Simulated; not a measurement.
# Al$_{12}$Ru$_{16}$C: single-point calculation (part 1 of 2)

The run: single-point calculation of Al$_{12}$Ru$_{16}$C (slab, 29 atoms in the cell). Method and program: DFT PBE, scalar-relativistic, plane waves, PAW, no spin polarisation.

The structure derives from an entry of the Crystallography Open Database. It belongs to a series of runs on one base structure; here: C at a top Ru site, density for the difference. Figures and captions count atoms from 1; the log counts them from 0 in places.

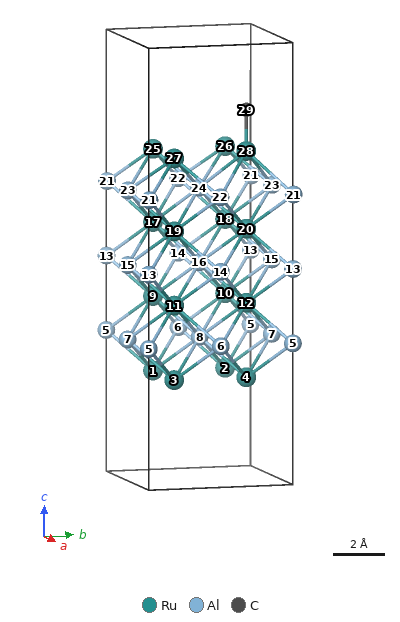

**Figure 1.** The structure (ball-and-stick view of the cell of the calculation, with the vacuum cut short, seen slightly off an axis; atoms are numbered from 1 in the order of the input). An atom can appear more than once, as a periodic image. Near neighbours in the periodic cell (some may lie outside the picture): Ru has 4 Al at 2.53 to 2.59 Å; Al has 8 Ru at 2.53 to 2.68 Å; Ru has 8 Al at 2.58 to 2.62 Å; Ru has 4 Al at 2.68 Å and 1 C at 1.66 Å; C has 1 Ru at 1.66 Å.

## The input
```yaml
crystal:
  lattice:
    - [5.9832, 0.0, 0.0]
    - [0.0, 5.9832, 0.0]
    - [0.0, 0.0, 28.1947997349]
  atoms:
    - { symbol: Ru, position: [0.25, 0.25, 0.3014740335] }
    - { symbol: Ru, position: [0.25, 0.75, 0.3014740335] }
    - { symbol: Ru, position: [0.75, 0.25, 0.3014740335] }
    - { symbol: Ru, position: [0.75, 0.75, 0.3014740335] }
    - { symbol: Al, position: [0.0, 0.0, 0.3545263651] }
    - { symbol: Al, position: [0.0, 0.5, 0.3545263651] }
    - { symbol: Al, position: [0.5, 0.0, 0.3545263651] }
    - { symbol: Al, position: [0.5, 0.5, 0.3545263651] }
    - { symbol: Ru, position: [0.25, 0.25, 0.4075787063] }
    - { symbol: Ru, position: [0.25, 0.75, 0.4075787063] }
    - { symbol: Ru, position: [0.75, 0.25, 0.4075787063] }
    - { symbol: Ru, position: [0.75, 0.75, 0.4075787063] }
    - { symbol: Al, position: [0.0008659578, 0.0008659578, 0.4605598448] }
    - { symbol: Al, position: [0.0008659578, 0.4991340422, 0.4605598448] }
    - { symbol: Al, position: [0.4991340422, 0.0008659578, 0.4605598448] }
    - { symbol: Al, position: [0.4991340422, 0.4991340422, 0.4605598448] }
    - { symbol: Ru, position: [0.25, 0.25, 0.513056475] }
    - { symbol: Ru, position: [0.25, 0.75, 0.5133388417] }
    - { symbol: Ru, position: [0.75, 0.25, 0.5133388417] }
    - { symbol: Ru, position: [0.75, 0.75, 0.513202617] }
    - { symbol: Al, position: [0.0037132626, 0.0037132626, 0.5667236633] }
    - { symbol: Al, position: [0.0037132626, 0.4962867374, 0.5667236633] }
    - { symbol: Al, position: [0.4962867374, 0.0037132626, 0.5667236633] }
    - { symbol: Al, position: [0.4962867374, 0.4962867374, 0.5667236633] }
    - { symbol: Ru, position: [0.25, 0.25, 0.6173463263] }
    - { symbol: Ru, position: [0.25, 0.75, 0.6171921092] }
    - { symbol: Ru, position: [0.75, 0.25, 0.6171921092] }
    - { symbol: Ru, position: [0.75, 0.75, 0.6238123614] }
    - { symbol: C, position: [0.75, 0.75, 0.6827422795] }
basis:
  ecutwfc: 420.0
  fft_grid_basis: typed
kpoints:
  mp_grid: { grid: [5, 5, 1] }
hamiltonian:
  xc: pbe
  pseudopotentials: { kind: paw }
scf:
  occupations: { method: gaussian, width: 0.1 }
output:
  forces: true
  eigenvalues: true
  write_density: true
  volumetric_format: npy
  bader: true
efield:
  axis: 3
  dipole_correction: true
  ramp_width: 0.04
checkpoint:
  read: start.run
  write: ck
  compress: false
  write_wavefunctions: false
  write_every: 100000
```

Launched with:
```bash
dft run input.yaml --threads 4 --pin off --max-ram 8847MiB --backend cpu --events-out ev --progress --plain --runs-dir out
```

## Output
```
Warning: checkpoint.read: spin treatment differs: saved collinear, current unpolarized; the saved charge density seeds this run and the saved magnetisation is not carried: this deck is unpolarised; the saved density holds an absolute magnetisation of 3.5e-4 μB; saved orbitals and DFT+U occupations are not carried; the saved PAW projector densities are carried summed over spin
Engine: dft, aarch64-unknown-linux-gnu
Pseudopotentials: kind: paw
Pseudopotential: Ru, paw, valence charge 16, recommended cutoff 420 eV (normal), Ru.paw
Pseudopotential: Al, paw, valence charge 3, recommended cutoff 420 eV (normal), Al.paw
Pseudopotential: C, paw, valence charge 4, recommended cutoff 420 eV (normal), C.paw
Functional definition: PBE
  parameter kappa = 0.804
  parameter beta = 0.06672455060314922
  exchange = pbe_x(kappa = kappa, mu = beta*pi^2/3)
  correlation = pbe_c(beta = beta)
Crystal: 29 atoms, lattice volume = 1009.337 Å³
Basis set: ecut = 420 eV, 19575 PW (Γ), exchange–correlation on 80×80×384 points (8 copies of the dense FFT grid, shifted against one another)
Bands: 178, of which v1, the nominal top of the filled ones, is band 148 counted from 1 (147 counted from 0)
Symmetry: 8 space group operations
Space group: P4mm (ITA 99), of the structure as read, at distance tolerance 1.0e-4 Å
k-points: 6 of 25
Non-local potential: Ru, projectors of the file, l = 0: 3, l = 1: 2, l = 2: 2, l = 3: 1
Non-local potential: Al, projectors of the file, l = 0: 2, l = 1: 2, l = 2: 1
Non-local potential: C, projectors of the file, l = 0: 2, l = 1: 2, l = 2: 1
PAW form: soft (Blöchl's): semilocal exchange-correlation on the pseudo side does not see the compensation charge
PAW one-centre angular grid: Ru, 590 points (default); XC on 64 Gauss nodes
PAW one-centre angular grid: Al, 110 points (default); XC on 64 Gauss nodes
PAW one-centre angular grid: C, 110 points (default); XC on 64 Gauss nodes
Initial density: read from a saved state, or passed on in memory by an earlier SCF of this step, an earlier step, the calling program or the single point that the run made first
Initial wavefunctions: pseudopotential atomic-orbital guess
Functional: x = pbe(κ = 0.804, μ = 0.2195149727645171), c = pbe(β = 0.06672455060314922)
iter 1 solved again at ethr=3.35e-6 eV; its pass at ethr=3.10e-3 eV (dr2=9.93e-3 eV) is discarded
SCF iter   1: F=—  HF=-100757.975618 eV  |F-HF|=—  |Δ(HF+E_count)|=         —  Δρ=5.22e-6  dr2=3.35e-7  ethr=3.35e-6  p=-0.147 e·Å  D=-2.63e-2 V/Å  ΔV_dip=0.74 eV  dr2_dipole=7.84e-9  V_vac-E_F(+/−)=5.09/4.35 eV  ⟨swp⟩=3.8  Hψ=7650  notcnv=0
efield: sawtooth ramp at fractional position 0.9800 (handed on by an earlier solve), width 0.0400; the density the first Hamiltonian is built on has a dipole p = -0.147 e·Å; the dipole correction subtracts the counter field D = -2.63e-2 V/Å, which shifts the + side's vacuum level by +0.74 eV against the − side's; the planar-averaged density in the ramp window peaks in size at 1.6e-6 e/Å³
eigensolver tolerance schedule: the retry pair's looser diagonalisation over-reported the residual by 29594.01 of it (diagonalisation noise at an unbounded share of the residual, at the tolerance the schedule requests for it); recorded, not acted on — ethr = c·dr2/N_el stays at c = 1.0e-1
preconditioner: auto → LDOS  [metal: Δε(μ)=0.014 eV  Ē_g=4.767 eV  σ=0.100 eV  W_gap=0.08  n_scr=174 (ndim 8)  ℏωp=15.1 eV  f_vac=0.546  D(μ)=25.11/eV (n_scr^D=150)  β→1.0]
SCF iter   2: F=—  HF=-100757.974851 eV  |F-HF|=—  |Δ(HF+E_count)|=   7.66e-4  Δρ=7.80e-6  dr2=8.85e-7  ethr=1.13e-10  p=-0.147 e·Å  D=-2.63e-2 V/Å  ΔV_dip=0.74 eV  dr2_dipole=4.66e-8  V_vac-E_F(+/−)=5.10/4.35 eV  ⟨swp⟩=5.5  Hψ=3820  notcnv=0
SCF iter   3: F=-100757.974851 eV  HF=-100757.974851 eV  |F-HF|=5.13e-8  |Δ(HF+E_count)|=   1.70e-8  Δρ=2.85e-6  dr2=8.94e-8  ethr=3.38e-11  p=-0.147 e·Å  D=-2.63e-2 V/Å  ΔV_dip=0.74 eV  dr2_dipole=1.57e-9  V_vac-E_F(+/−)=5.09/4.35 eV  ⟨swp⟩=11.5  Hψ=5296  notcnv=0
SCF 1 converged in 3 iterations: F = -100757.974851 eV  dr2 = 8.94e-8
  greatest PAW one-centre occupation: 0.999 electrons in one spin orbital (limit 2), on the Ru atom at site 24 (counted from 0), in its partial waves of l = 0
SCF converged after 3 iterations
Free energy (F): -100757.974851 eV
Harris-Foulkes:  -100757.974851 eV  (|F-HF|=5.13e-8)
Internal energy: -100757.849280 eV  (E = F + TS)
E sigma→0 (E₀):  -100757.912066 eV
Entropy (-TS):   -0.125571 eV (-4.330 meV/atom)
Fermi energy:    3.550557 eV
Dipole field:    D = -0.026270 V/Å  (p = -0.146531 e·Å, saw-weighted, corrected)
Work function:   Φ+ = 5.0943 eV   Φ− = 4.3536 eV
Levels:          The Fermi level and band energies are counted from a zero that moves with the ramp; work functions are not
--- Per-component energies (eV) ---
  E_band       = -5719.099309
  E_kinetic    = 8638.188363
  E_local      = -394116.369954  (includes V_loc(G=0)·N_el)
  E_nonlocal   = 5675.491477
  E_hartree    = 190974.267227
  E_xc         = -3572.666881
  E_vxc        = -4231.155085  (∫ρ·V_xc dr)
  E_paw        = -61098.748813  (= ΣΔE_a)
  E_vpaw       = -3625.642752  (= ΣTr[D̂ρ^β])
  E_aug_tail   = -0.002810  (compensation charges beyond the density's cutoff)
  E_efield     = 0.001925  (sawtooth field / dipole correction)
  E_vefield    = -8.034086  (∫n·V_field dr)
  E_ewald      = 152741.990185
  E_smearing   = -0.125571  (= −TS)
  E_closure    = -0.000000  (closes the sum)
  Σ components = -100757.974851   (vs F -100757.974851, Δ=0.00e0)
--- Forces (eV/Å), atoms counted from 1 ---
  atom   1  Ru     0.00000000     0.00000000     0.50332398
  atom   2  Ru     0.00000000     0.00000000     0.52800633
  atom   3  Ru    -0.00000000     0.00000000     0.52800633
  atom   4  Ru    -0.00000000     0.00000000     0.74769124
  atom   5  Al     0.02599044     0.02599044    -0.33126013
  atom   6  Al     0.02599044    -0.02599044    -0.33126013
  atom   7  Al    -0.02599044     0.02599044    -0.33126013
  atom   8  Al    -0.02599044    -0.02599044    -0.33126013
  atom   9  Ru     0.00000000     0.00000000    -0.13365823
  atom  10  Ru     0.00000000     0.00000000    -0.31609140
  atom  11  Ru     0.00000000     0.00000000    -0.31609140
  atom  12  Ru     0.00000000     0.00000000    -0.21997951
  atom  13  Al     0.00064187     0.00064187     0.00136836
  atom  14  Al     0.00064187    -0.00064187     0.00136836
  atom  15  Al    -0.00064187     0.00064187     0.00136836
  atom  16  Al    -0.00064187    -0.00064187     0.00136836
  atom  17  Ru    -0.00000000     0.00000000    -0.00512892
  atom  18  Ru    -0.00000000     0.00000000    -0.00621700
  atom  19  Ru     0.00000000     0.00000000    -0.00621700
  atom  20  Ru    -0.00000000     0.00000000    -0.01054884
  atom  21  Al    -0.00002702    -0.00002702     0.00405844
  atom  22  Al    -0.00002702     0.00002702     0.00405844
  atom  23  Al     0.00002702    -0.00002702     0.00405844
  atom  24  Al     0.00002702     0.00002702     0.00405844
  atom  25  Ru     0.00000000     0.00000000    -0.00540088
  atom  26  Ru    -0.00000000     0.00000000     0.00321126
  atom  27  Ru     0.00000000     0.00000000     0.00321126
  atom  28  Ru     0.00000000     0.00000000    -0.01839526
  atom  29  C      0.00000000     0.00000000     0.02755302
  max |Σ_I F_I| component: 5.83e-5 eV/Å
--- Band table (eV; the first three rows and the last of 6) ---
  k-point 0: bands = ["-68.9423", "-68.3635", "-68.3616", "-68.3326", "-68.3153", "-68.3087", "-68.3016", "-68.3000", "-68.2593", "-68.2217", "-68.2184", "-68.2030", "-68.1987", "-68.1650", "-68.1388", "-68.1346", "-39.6407", "-38.7347", "-38.7347", "-38.5181", "-38.5090", "-38.4851", "-38.4851", "-38.4738", "-38.4738", "-38.4606", "-38.4545", "-38.4492", "-38.4492", "-38.4061", "-38.3996", "-38.3996", "-38.3644", "-38.3618", "-38.3502", "-38.3502", "-38.3209", "-38.3209", "-38.3155", "-38.3000",
      "-38.3000", "-38.2779", "-38.2779", "-38.2689", "-38.2689", "-38.2642", "-38.2499", "-38.2499", "-38.2489", "-38.2452", "-38.2194", "-38.2097", "-38.1873", "-38.1873", "-38.1681", "-38.1643", "-38.1579", "-38.1579", "-38.1330", "-38.1330", "-38.1231", "-38.1231", "-38.1037", "-38.1037", "-5.9379", "-5.6564", "-4.7449", "-3.2350", "-2.4340", "-2.4340", "-2.3110", "-2.1738", "-2.1738", "-1.9973", "-1.9970", "-1.9970", "-1.9785", "-1.7351", "-1.6823", "-1.0520",
      "-1.0204", "-0.9375", "-0.9375", "-0.3600", "-0.3254", "-0.3254", "-0.2537", "-0.2376", "0.0325", "0.0527", "0.2302", "0.2467", "0.4001", "0.4269", "0.4269", "0.4395", "0.6896", "0.6966", "0.7486", "0.8331", "0.8764", "0.9176", "0.9701", "1.1078", "1.1436", "1.1436", "1.4246", "1.6642", "1.8846", "1.8899", "1.8899", "1.9260", "1.9715", "1.9773", "1.9773", "1.9781", "2.0667", "2.0667", "2.1880", "2.1897",
      "2.2407", "2.2407", "2.4831", "2.4831", "2.5954", "2.5954", "2.6687", "2.7746", "2.7938", "2.7938", "2.8180", "2.8239", "2.8904", "3.0620", "3.0620", "3.3477", "3.3477", "3.4787", "3.5420", "3.5420", "3.5832", "3.5832", "3.7084", "3.7084", "3.7139", "3.7198", "3.8454", "3.8734", "3.8734", "3.9411", "3.9411", "4.0956", "4.1595", "4.1951", "4.5149", "4.6484", "4.7421", "4.7771", "5.0414", "5.0906",
      "5.1805", "5.2610", "5.3872", "5.3872", "5.5558", "5.5622", "5.7422", "5.7483", "6.2069", "6.3864", "6.3864", "6.8066", "7.0002", "7.1983", "7.7890", "7.7890", "7.8886", "7.8941"]
```

Cost: the run behind this (29 atoms in its input, 3 SCF iterations) took 94 s of wall time on 4 threads of Arm Neoverse V2, with a peak memory of 3.2 GiB. The host was shared, so the time is rough. The program was a development build.
